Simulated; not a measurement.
# Bands of WSeS along high-symmetry lines

WSeS (space group P3̄m1, No. 164), with a = 3.248 Å and c = 13.459 Å. The bands below were computed with LDA (a plane-wave cutoff of 420 eV and 12 × 12 × 2 k-points). Dots are the computed points. Zero is the top of the valence band.

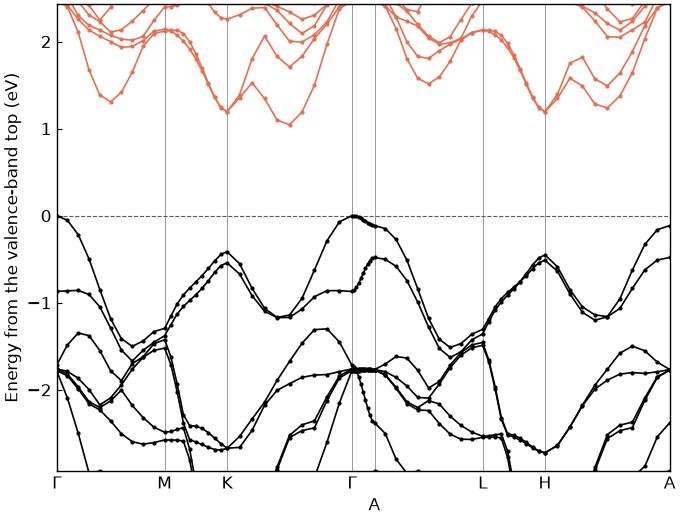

On the lines shown, the highest filled state is at Γ, the lowest empty one between K and Γ (about 50 % of the way from K). That makes an indirect gap of 1.04 eV. Vertical transitions start at 1.61 eV, at K. Gaps from LDA tend to fall short of measured ones, often by a third or more. The run leaves out spin–orbit coupling, which for W splits and shifts bands noticeably. The structure is taken as given: this run doesn't tell whether it is the form that the compound takes at room conditions.

```
point  highest filled (eV)  lowest empty (eV)  difference (eV)
    Γ                 0.00               2.46             2.46
    M                −1.29               2.12             3.42
    K                −0.41               1.20             1.61
    A                −0.11               2.46             2.57
    L                −1.31               2.13             3.44
    H                −0.45               1.19             1.65
```

Some of these levels lie outside the frame of the plot.

The run (SCF and bands, LDA, WSeS, 6 atoms, k-mesh 12×12×2, cutoff 420 eV) took 7.2 s on 1 × NVIDIA H100 80GB HBM3 (shared by up to 3 runs) with 4 threads of AMD EPYC 7R13 (Zen 3), shared host.
